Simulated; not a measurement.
**C₂H₄F₂Si: one molecule under many settings**

Aim: run C₂H₄F₂Si under a spread of inputs, and see what each costs and gives.

The runs use an electronic-structure code, Gaussian basis; the settings change from run to run.

## Step 1: The relaxed structure

The structure was relaxed beforehand with PBE0-D4 in a triple-zeta def2 set.

SMILES `F[C@H]1C[Si@@H]1F`, 9 atoms, charge 0, spin multiplicity 1.

Atoms are counted from 1 here; the program's logs count them from 0.

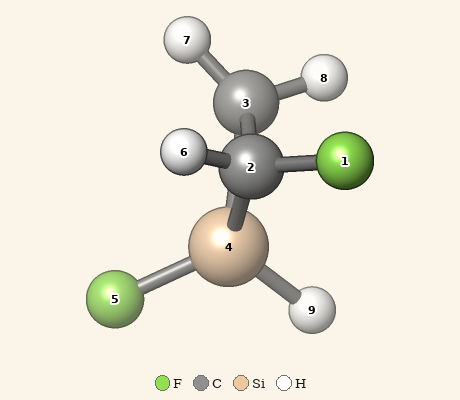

The geometry (fluorine green, carbon grey, silicon light orange, hydrogen white); atoms are numbered from 1 in the order of the file.

## Step 2: CAM-B3LYP/6-31G*

Contents of in.yaml:

```yaml
crystal:
  periodic: [false, false, false]
  atoms:
    - {symbol: F, position_ang: [0.013453, -0.639234, 1.981705]}
    - {symbol: C, position_ang: [0.039515, 0.225004, 0.917746]}
    - {symbol: C, position_ang: [0.904922, -0.195364, -0.293774]}
    - {symbol: Si, position_ang: [-0.879067, 0.010090, -0.659974]}
    - {symbol: F, position_ang: [-1.447960, 1.287962, -1.421180]}
    - {symbol: H, position_ang: [0.238591, 1.241747, 1.253693]}
    - {symbol: H, position_ang: [1.737861, 0.445802, -0.562794]}
    - {symbol: H, position_ang: [1.182462, -1.249298, -0.270163]}
    - {symbol: H, position_ang: [-1.701175, -1.172908, -0.962559]}
basis:
  gaussian: {orbitals: "6-31G*"}
hamiltonian: {xc: {name: CAM-B3LYP}}
output: {forces: true}
```

Launch:

```bash
> dft run in.yaml --threads 2 --pin off --events-out ev --progress --plain --max-ram 4352MiB
```

The log of the run:

```text
Functional definition: CAM-B3LYP
  name "CAM-B3LYP"
  cite "Yanai, Tew & Handy, Chem. Phys. Lett. 393, 51 (2004) doi:10.1016/j.cplett.2004.06.011"
  cite "Iikura, Tsuneda, Yanai & Hirao, J. Chem. Phys. 115, 3540 (2001) doi:10.1063/1.1383587"
  cite "Becke, Phys. Rev. A 38, 3098 (1988) doi:10.1103/PhysRevA.38.3098"
  cite "Lee, Yang & Parr, Phys. Rev. B 37, 785 (1988) doi:10.1103/PhysRevB.37.785"
  cite "Vosko, Wilk & Nusair, Can. J. Phys. 58, 1200 (1980) doi:10.1139/p80-159"
  parameter alpha = 0.19
  parameter beta = 0.46
  parameter omega = 0.33/bohr
  parameter ac = 0.81
  # Exact exchange under (alpha + beta erf(omega r))/r, Becke's under what is left of 1/r.
  exchange = (1 - alpha - beta)*b88_x + beta*b88_x_sr(omega) + alpha*exact_x + beta*exact_x_lr(omega)
  correlation = (1 - ac)*vwn5_c + ac*lyp_c
832 factors; integrals over basis functions are off by at most 9.2e-4 eV
245 factors; integrals over basis functions are off by at most 4.5e-6 eV
mean field evaluation 1: about -15443.3651 eV, gradient 4.4e1 eV
mean field evaluation 2: about -15443.5072 eV, gradient 4.5e1 eV
mean field evaluation 4: about -15447.1983 eV, gradient 2.0e0 eV
mean field evaluation 8: about -15447.3799 eV, gradient 1.9e-1 eV
mean field evaluation 16: about -15447.3800 eV, gradient 8.0e-5 eV
mean field -15447.38002672 eV, -567.6807453717 hartree, gradient 8.0e-5 eV, S^2 0.000000; 0 other end points of the search recorded, 0 dependent functions left out
the calculation of the forces begins
reference -15447.38012494 eV, -567.6807489813 hartree; 24, 24 occupied and 63, 63 virtual orbitals, 832 factors
Total energy: -15447.38012494 eV, -567.6807489813 hartree
Atom 0 at     0.013453    -0.639234     1.981705 Å, force    -0.078817    -0.115096     0.087926 eV/Å
Atom 1 at     0.039515     0.225004     0.917746 Å, force     0.013691     0.097692     0.015880 eV/Å
Atom 2 at     0.904922    -0.195364    -0.293774 Å, force     0.076377    -0.044951    -0.077048 eV/Å
Atom 3 at    -0.879067     0.010090    -0.659974 Å, force    -0.029543    -0.336298     0.121317 eV/Å
Atom 4 at    -1.447960     1.287962    -1.421180 Å, force    -0.166536     0.345989    -0.191698 eV/Å
Atom 5 at     0.238591     1.241747     1.253693 Å, force     0.043205     0.058201     0.028368 eV/Å
Atom 6 at     1.737861     0.445802    -0.562794 Å, force     0.064010     0.045529    -0.036858 eV/Å
Atom 7 at     1.182462    -1.249298    -0.270163 Å, force     0.075918    -0.044064     0.044747 eV/Å
Atom 8 at    -1.701175    -1.172908    -0.962559 Å, force     0.001696    -0.007002     0.007365 eV/Å
Dipole moment:     0.100768    -0.035223    -0.181368 e Å
```

It took 2.3 s on 2 threads of Arm Neoverse V1, shared host.

Largest force 0.429 eV/Å, dipole 1.01 D.

## Step 3: revPBE/cc-pVTZ-DK

Set apart from the defaults: finite nuclei, D4 dispersion.

in.yaml: that of step 2 with these lines changed.

```diff
@@ -13,4 +13,3 @@
 basis:
-  gaussian: {orbitals: "6-31G*"}
-hamiltonian: {xc: {name: CAM-B3LYP}}
-output: {forces: true}
+  gaussian: {orbitals: cc-pVTZ-DK, nuclear_model: gaussian}
+hamiltonian: {xc: {name: revPBE}, dispersion: d4}
```

The command is unchanged.

The log of the run:

```text
Functional definition: revPBE
  name "revPBE"
  cite "Zhang & Yang, Phys. Rev. Lett. 80, 890 (1998) doi:10.1103/PhysRevLett.80.890"
  cite "Perdew, Burke & Ernzerhof, Phys. Rev. Lett. 77, 3865 (1996) doi:10.1103/PhysRevLett.77.3865"
  parameter kappa = 1.245
  parameter beta = 0.06672455060314922
  exchange = pbe_x(kappa = kappa, mu = beta*pi^2/3)
  correlation = pbe_c(beta = beta)
1131 factors; their error is unknown
mean field evaluation 1: about -15461.3724 eV, gradient 7.0e1 eV
mean field evaluation 2: about -15433.0432 eV, gradient 1.2e2 eV
mean field evaluation 4: about -15471.5468 eV, gradient 1.4e1 eV
mean field evaluation 8: about -15471.8580 eV, gradient 3.0e-1 eV
mean field evaluation 16: about -15471.8010 eV, gradient 2.2e-4 eV
mean field -15471.80097275 eV, -568.5781985852 hartree, gradient 1.9e-5 eV, S^2 0.000000; 0 other end points of the search recorded, 0 dependent functions left out
reference -15471.80101727 eV, -568.5782002212 hartree; 24, 24 occupied and 186, 186 virtual orbitals, 1131 factors
Total energy: -15472.33526552 eV, -568.5978334823 hartree
Relativity: scalar
```

Run time: 2.8 s. Hardware: 2 threads of Arm Neoverse V1, shared host.

## Step 4: PBE/cc-pVTZ

Options: charge -1, multiplicity 2, restricted open-shell orbitals, atoms shaken by 0.08 Å, a grid of angular degree 23, D3(BJ) dispersion.

Contents of in.yaml:

```yaml
crystal:
  periodic: [false, false, false]
  atoms:
    - {symbol: F, position_ang: [0.056953, -0.578698, 1.914801]}
    - {symbol: C, position_ang: [0.071268, 0.105878, 0.974188]}
    - {symbol: C, position_ang: [0.827236, -0.106450, -0.125757]}
    - {symbol: Si, position_ang: [-0.928853, -0.095623, -0.745146]}
    - {symbol: F, position_ang: [-1.480563, 1.199257, -1.457166]}
    - {symbol: H, position_ang: [0.204499, 1.116239, 1.208869]}
    - {symbol: H, position_ang: [1.861051, 0.392221, -0.686059]}
    - {symbol: H, position_ang: [1.262871, -1.210077, -0.294478]}
    - {symbol: H, position_ang: [-1.857172, -1.261646, -0.931878]}
basis:
  gaussian: {orbitals: cc-pVTZ, final_grid: {core_spheres: 8, valence_spheres: 7, degree: 23}}
total_charge: -1
magnetization: {spin_polarized: false, initial_magnetization: 1}
hamiltonian: {xc: {name: PBE}, dispersion: d3bj}
output: {forces: true}
```

The command is unchanged.

The log of the run:

```text
Functional definition: PBE
  name "PBE"
  cite "Perdew, Burke & Ernzerhof, Phys. Rev. Lett. 77, 3865 (1996) doi:10.1103/PhysRevLett.77.3865"
  parent pbe
  parameter kappa = 0.804
  parameter beta = 0.06672455060314922
  exchange = pbe_x(kappa = kappa, mu = beta*pi^2/3)
  correlation = pbe_c(beta = beta)
1135 factors; their error is unknown
mean field evaluation 1: about -15428.6537 eV, gradient 6.0e1 eV
mean field evaluation 2: about -15389.1557 eV, gradient 1.2e2 eV
mean field evaluation 4: about -15435.4331 eV, gradient 2.3e1 eV
mean field evaluation 8: about -15437.2191 eV, gradient 1.1e0 eV
mean field evaluation 16: about -15437.1714 eV, gradient 1.2e-2 eV
mean field evaluation 32: about -15437.1714 eV, gradient 1.5e-5 eV
mean field evaluation 64: about -15428.3705 eV, gradient 5.7e1 eV
mean field -15437.17138840 eV, -567.3055848330 hartree, gradient 3.8e-6 eV, S^2 0.750000; 9 other end points of the search recorded, 0 dependent functions left out
the calculation of the forces begins
reference -15437.17142427 eV, -567.3055861514 hartree; 25, 24 occupied and 185, 186 virtual orbitals, 1135 factors
Total energy: -15437.33488357 eV, -567.3115931697 hartree
Atom 0 at     0.056953    -0.578698     1.914801 Å, force     0.204528    -9.235541    12.979249 eV/Å
Atom 1 at     0.071268     0.105878     0.974188 Å, force    -3.757141     7.903719    -8.334396 eV/Å
Atom 2 at     0.827236    -0.106450    -0.125757 Å, force     5.986048    -3.412419    -7.507741 eV/Å
Atom 3 at    -0.928853    -0.095623    -0.745146 Å, force     1.653781    -2.741029     1.404432 eV/Å
Atom 4 at    -1.480563     1.199257    -1.457166 Å, force    -1.021670     2.282023    -1.266372 eV/Å
Atom 5 at     0.204499     1.116239     1.208869 Å, force    -0.373695     2.723611     0.773628 eV/Å
Atom 6 at     1.861051     0.392221    -0.686059 Å, force    -0.504263     0.401778     1.350750 eV/Å
Atom 7 at     1.262871    -1.210077    -0.294478 Å, force    -1.362613     1.830266     0.396625 eV/Å
Atom 8 at    -1.857172    -1.261646    -0.931878 Å, force    -0.824975     0.247593     0.203825 eV/Å
Dipole moment:    -0.375171     0.020478     0.549203 e Å
```

Wall time 13 s (2 threads of Arm Neoverse V1, shared host); peak memory 0.36 GiB.

Largest force 15.931 eV/Å.

## Step 5: PBE0-DH/cc-pVDZ

This run has atoms shaken by 0.03 Å, a grid of angular degree 23.

Contents of in.yaml:

```yaml
crystal:
  periodic: [false, false, false]
  atoms:
    - {symbol: F, position_ang: [0.011076, -0.581310, 2.052497]}
    - {symbol: C, position_ang: [0.016785, 0.244611, 0.995701]}
    - {symbol: C, position_ang: [0.885396, -0.170179, -0.315328]}
    - {symbol: Si, position_ang: [-0.892719, 0.041435, -0.711930]}
    - {symbol: F, position_ang: [-1.441825, 1.293453, -1.400819]}
    - {symbol: H, position_ang: [0.246269, 1.194876, 1.248754]}
    - {symbol: H, position_ang: [1.743931, 0.498769, -0.547800]}
    - {symbol: H, position_ang: [1.180112, -1.257536, -0.260466]}
    - {symbol: H, position_ang: [-1.707337, -1.227509, -0.959601]}
basis:
  gaussian: {orbitals: cc-pVDZ, final_grid: {core_spheres: 8, valence_spheres: 7, degree: 23}}
hamiltonian: {xc: {name: PBE0-DH}}
output: {forces: true}
```

The command is unchanged.

The log of the run:

```text
Functional definition: PBE0-DH
  name "PBE0-DH"
  cite "Brémond & Adamo, J. Chem. Phys. 135, 024106 (2011) doi:10.1063/1.3604569"
  cite "Perdew, Burke & Ernzerhof, Phys. Rev. Lett. 77, 3865 (1996) doi:10.1103/PhysRevLett.77.3865"
  parameter a = 1/2
  parameter c = 1/8
  exchange = (1 - a)*pbe_x + a*exact_x
  correlation = (1 - c)*pbe_c + c*(mp2_os + mp2_ss)
875 factors; integrals over basis functions are off by at most 1.0e-3 eV
mean field evaluation 1: about -15430.7927 eV, gradient 3.9e1 eV
mean field evaluation 2: about -15431.1864 eV, gradient 3.9e1 eV
mean field evaluation 4: about -15434.4449 eV, gradient 2.2e0 eV
mean field evaluation 8: about -15434.4667 eV, gradient 2.9e-1 eV
mean field evaluation 16: about -15434.4669 eV, gradient 1.4e-4 eV
mean field -15434.46686333 eV, -567.2061953698 hartree, gradient 4.7e-6 eV, S^2 0.000000; 0 other end points of the search recorded, 0 dependent functions left out
9 core orbitals not correlated: weight in the atoms' cores, before any rotation towards them, 1.000 or more for the frozen orbitals, at most 0.000 for the correlated occupied ones
reference -15434.46687964 eV, -567.2061959695 hartree; 15, 15 occupied and 70, 70 virtual orbitals, 875 factors
second order -24.61665210 eV of doubles, -0.00000000 eV of singles
the calculation of the forces begins
Total energy: -15437.54396116 eV, -567.3192766294 hartree
Atom 0 at     0.011076    -0.581310     2.052497 Å, force    -0.010227    -0.557194     0.360042 eV/Å
Atom 1 at     0.016785     0.244611     0.995701 Å, force    -0.793472    -3.132310    -4.030615 eV/Å
Atom 2 at     0.885396    -0.170179    -0.315328 Å, force     0.498134    -0.459066     1.218007 eV/Å
Atom 3 at    -0.892719     0.041435    -0.711930 Å, force     1.630123    -4.407144     3.696782 eV/Å
Atom 4 at    -1.441825     1.293453    -1.400819 Å, force    -1.677561     3.651035    -2.191994 eV/Å
Atom 5 at     0.246269     1.194876     1.248754 Å, force     0.726617     3.578624     1.120504 eV/Å
Atom 6 at     1.743931     0.498769    -0.547800 Å, force    -0.543804    -0.469567     0.068573 eV/Å
Atom 7 at     1.180112    -1.257536    -0.260466 Å, force    -0.213537     0.975809    -0.196919 eV/Å
Atom 8 at    -1.707337    -1.227509    -0.959601 Å, force     0.383729     0.819812    -0.044381 eV/Å
Dipole moment:     0.091726    -0.011607    -0.254239 e Å
```

It took 3.1 s on 2 threads of Arm Neoverse V1, shared host.

Largest force 5.979 eV/Å, dipole 1.30 D.

## Step 6: SVWN5/aug-cc-pVDZ

Set apart from the defaults: relativity set to none, high accuracy.

Contents of in.yaml:

```yaml
crystal:
  periodic: [false, false, false]
  atoms:
    - {symbol: F, position_ang: [0.013453, -0.639234, 1.981705]}
    - {symbol: C, position_ang: [0.039515, 0.225004, 0.917746]}
    - {symbol: C, position_ang: [0.904922, -0.195364, -0.293774]}
    - {symbol: Si, position_ang: [-0.879067, 0.010090, -0.659974]}
    - {symbol: F, position_ang: [-1.447960, 1.287962, -1.421180]}
    - {symbol: H, position_ang: [0.238591, 1.241747, 1.253693]}
    - {symbol: H, position_ang: [1.737861, 0.445802, -0.562794]}
    - {symbol: H, position_ang: [1.182462, -1.249298, -0.270163]}
    - {symbol: H, position_ang: [-1.701175, -1.172908, -0.962559]}
basis:
  gaussian: {orbitals: aug-cc-pVDZ}
hamiltonian: {xc: {name: SVWN5}, pseudopotentials: {relativity: none}}
accuracy: high
```

Same command.

The log of the run:

```text
Functional definition: SVWN5
  name "SVWN5"
  cite "Dirac, Proc. Camb. Phil. Soc. 26, 376 (1930) doi:10.1017/S0305004100016108"
  cite "Slater, Phys. Rev. 81, 385 (1951) doi:10.1103/PhysRev.81.385"
  cite "Vosko, Wilk & Nusair, Can. J. Phys. 58, 1200 (1980) doi:10.1139/p80-159"
  exchange = slater_x
  correlation = vwn5_c
3087 factors; integrals over basis functions are off by at most 3.3e-9 eV
mean field evaluation 1: about -15351.4731 eV, gradient 7.6e1 eV
mean field evaluation 2: about -15301.4477 eV, gradient 1.4e2 eV
mean field evaluation 4: about -15364.6440 eV, gradient 2.1e1 eV
mean field evaluation 8: about -15365.4416 eV, gradient 4.3e-1 eV
mean field evaluation 16: about -15365.4420 eV, gradient 1.7e-5 eV
mean field -15365.44201345 eV, -564.6695789238 hartree, gradient 8.8e-8 eV, S^2 0.000000; 0 other end points of the search recorded, 0 dependent functions left out
reference -15365.44202347 eV, -564.6695792917 hartree; 24, 24 occupied and 131, 131 virtual orbitals, 3087 factors
Total energy: -15365.44202347 eV, -564.6695792917 hartree
```

Run time: 7.5 s. Hardware: 2 threads of Arm Neoverse V1, shared host; peak memory 0.62 GiB.

## Step 7: LC-wPBE/aug-cc-pVDZ

Options: high accuracy.

in.yaml: that of step 6 with these lines changed.

```diff
@@ -14,3 +14,4 @@
   gaussian: {orbitals: aug-cc-pVDZ}
-hamiltonian: {xc: {name: SVWN5}, pseudopotentials: {relativity: none}}
+hamiltonian: {xc: {name: LC-wPBE}}
 accuracy: high
+output: {forces: true}
```

Launched as before.

The log of the run:

```text
Functional definition: LC-wPBE
  name "LC-wPBE"
  cite "Vydrov & Scuseria, J. Chem. Phys. 125, 234109 (2006) doi:10.1063/1.2409292"
  cite "Heyd & Scuseria, J. Chem. Phys. 120, 7274 (2004) doi:10.1063/1.1668634"
  cite "Ernzerhof & Perdew, J. Chem. Phys. 109, 3313 (1998) doi:10.1063/1.476928"
  cite "Perdew, Burke & Ernzerhof, Phys. Rev. Lett. 77, 3865 (1996) doi:10.1103/PhysRevLett.77.3865"
  parent pbe
  parameter omega = 0.4/bohr
  exchange = pbe_x_sr(omega) + exact_x_lr(omega)
  correlation = pbe_c
3087 factors; integrals over basis functions are off by at most 3.3e-9 eV
845 factors; integrals over basis functions are off by at most 2.6e-9 eV
mean field evaluation 1: about -15439.5932 eV, gradient 4.8e1 eV
mean field evaluation 2: about -15441.5034 eV, gradient 4.0e1 eV
mean field evaluation 4: about -15444.4257 eV, gradient 2.3e0 eV
mean field evaluation 8: about -15444.4411 eV, gradient 6.8e-2 eV
mean field evaluation 16: about -15444.4412 eV, gradient 9.5e-5 eV
mean field -15444.44116200 eV, -567.5727440852 hartree, gradient 5.4e-8 eV, S^2 0.000000; 0 other end points of the search recorded, 0 dependent functions left out
the calculation of the forces begins
reference -15444.44116200 eV, -567.5727440853 hartree; 24, 24 occupied and 131, 131 virtual orbitals, 3087 factors
Total energy: -15444.44116200 eV, -567.5727440853 hartree
Atom 0 at     0.013453    -0.639234     1.981705 Å, force    -0.027463    -0.325515     0.357316 eV/Å
Atom 1 at     0.039515     0.225004     0.917746 Å, force     0.114738     0.217664    -0.358944 eV/Å
Atom 2 at     0.904922    -0.195364    -0.293774 Å, force    -0.010587    -0.003510     0.116845 eV/Å
Atom 3 at    -0.879067     0.010090    -0.659974 Å, force     0.406999    -1.305402     0.629688 eV/Å
Atom 4 at    -1.447960     1.287962    -1.421180 Å, force    -0.590557     1.355235    -0.777656 eV/Å
Atom 5 at     0.238591     1.241747     1.253693 Å, force     0.024792     0.158362     0.074744 eV/Å
Atom 6 at     1.737861     0.445802    -0.562794 Å, force     0.109190     0.131542    -0.051941 eV/Å
Atom 7 at     1.182462    -1.249298    -0.270163 Å, force     0.035429    -0.153855     0.022696 eV/Å
Atom 8 at    -1.701175    -1.172908    -0.962559 Å, force    -0.062541    -0.074522    -0.012748 eV/Å
Dipole moment:     0.106328    -0.029064    -0.225086 e Å
```

Run time: 16 s. Hardware: 2 threads of Arm Neoverse V1, shared host; peak memory 0.81 GiB.

Largest force 1.670 eV/Å, dipole 1.20 D.

## Step 8: PBE/def2-mTZVPP

Options: charge -1, multiplicity 2, restricted open-shell orbitals.

in.yaml: that of step 7 with these lines changed.

```diff
@@ -13,5 +13,6 @@
 basis:
-  gaussian: {orbitals: aug-cc-pVDZ}
-hamiltonian: {xc: {name: LC-wPBE}}
-accuracy: high
+  gaussian: {orbitals: def2-mTZVPP}
+total_charge: -1
+magnetization: {spin_polarized: false, initial_magnetization: 1}
+hamiltonian: {xc: {name: PBE}}
 output: {forces: true}
```

Same command.

The log of the run:

```text
Functional definition: PBE
  name "PBE"
  cite "Perdew, Burke & Ernzerhof, Phys. Rev. Lett. 77, 3865 (1996) doi:10.1103/PhysRevLett.77.3865"
  parent pbe
  parameter kappa = 0.804
  parameter beta = 0.06672455060314922
  exchange = pbe_x(kappa = kappa, mu = beta*pi^2/3)
  correlation = pbe_c(beta = beta)
1148 factors; their error is unknown
mean field evaluation 1: about -15432.5113 eV, gradient 5.6e1 eV
mean field evaluation 2: about -15403.2798 eV, gradient 1.1e2 eV
mean field evaluation 4: about -15439.2877 eV, gradient 1.8e1 eV
mean field evaluation 8: about -15440.0279 eV, gradient 1.6e-1 eV
mean field evaluation 16: about -15440.0034 eV, gradient 4.9e-4 eV
mean field evaluation 32: about -15438.8173 eV, gradient 5.0e0 eV
mean field -15440.00340015 eV, -567.4096593454 hartree, gradient 5.3e-6 eV, S^2 0.750000; 6 other end points of the search recorded, 0 dependent functions left out
the calculation of the forces begins
reference -15440.00344280 eV, -567.4096609128 hartree; 25, 24 occupied and 108, 109 virtual orbitals, 1148 factors
Total energy: -15440.00344280 eV, -567.4096609128 hartree
Atom 0 at     0.013453    -0.639234     1.981705 Å, force     0.304254    -1.272802     2.053962 eV/Å
Atom 1 at     0.039515     0.225004     0.917746 Å, force    -0.546972     0.811911    -2.060854 eV/Å
Atom 2 at     0.904922    -0.195364    -0.293774 Å, force     0.178595    -0.685776     0.229628 eV/Å
Atom 3 at    -0.879067     0.010090    -0.659974 Å, force    -0.354316    -1.384374     0.717736 eV/Å
Atom 4 at    -1.447960     1.287962    -1.421180 Å, force    -0.872954     2.243232    -1.419670 eV/Å
Atom 5 at     0.238591     1.241747     1.253693 Å, force     0.230909     0.360003     0.572406 eV/Å
Atom 6 at     1.737861     0.445802    -0.562794 Å, force     0.610729     0.445072    -0.282672 eV/Å
Atom 7 at     1.182462    -1.249298    -0.270163 Å, force     0.496398    -0.204383     0.165703 eV/Å
Atom 8 at    -1.701175    -1.172908    -0.962559 Å, force    -0.046643    -0.312883     0.023762 eV/Å
Dipole moment:     0.474843     0.061490     0.285709 e Å
```

Wall time 8 s (2 threads of Arm Neoverse V1, shared host).

Largest force 2.795 eV/Å.

[end of part 1 of 2]
